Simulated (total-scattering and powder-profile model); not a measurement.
# Peak widths in the powder pattern of Rb₂O: size and strain

Rb₂O (space group Pnma, No. 62), with a = 7.140 Å, b = 4.622 Å and c = 8.693 Å (computed by DFT). The lines were simulated for Co Kα₁ and Kα₂ radiation with everything equal but the crystallites: large ones, ones of 12 nm and 8 nm, and ones with a microstrain of 0.4 %. The left panel shows the shape that the simulation gives one line, without its neighbours; the right one shows the widths of all lines. All widths are those of the Kα₁ line alone; the Kα₂ line beside it widens the peak that is measured.

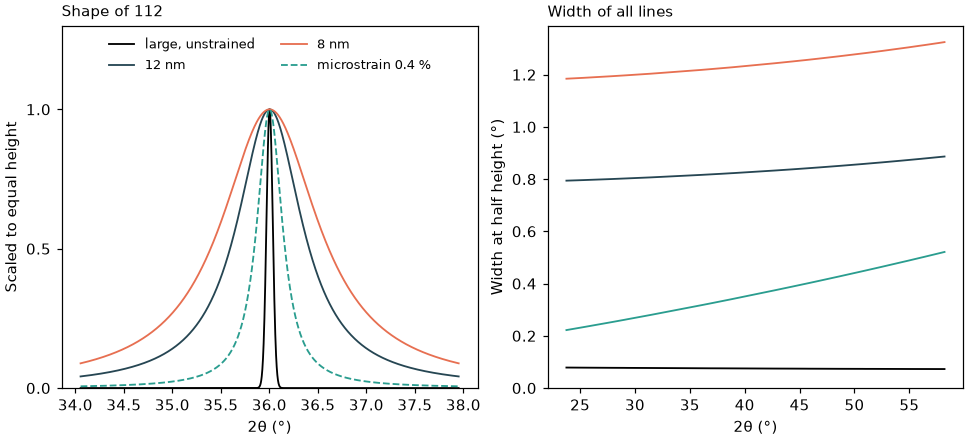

(112) at 36.0° is 0.076° wide for large, unstrained crystallites, which is the instrument's share, and 1.218° for crystallites of 8 nm. Scherrer's formula D = 0.9λ/(β cos θ), with the difference of 1.142° as β, gives 8.5 nm, close to the 8 nm put in. Microstrain, a spread of the lattice constants, broadens lines by 4ε tan θ and so acts most at high angles (0.222° to 0.521° wide over this range at 0.4 %), while the size broadens them by 1/cos θ, nearly evenly at low angles. That difference tells the two apart. This is not the usual form of Rb₂O, which has the space group Fm3̄m.
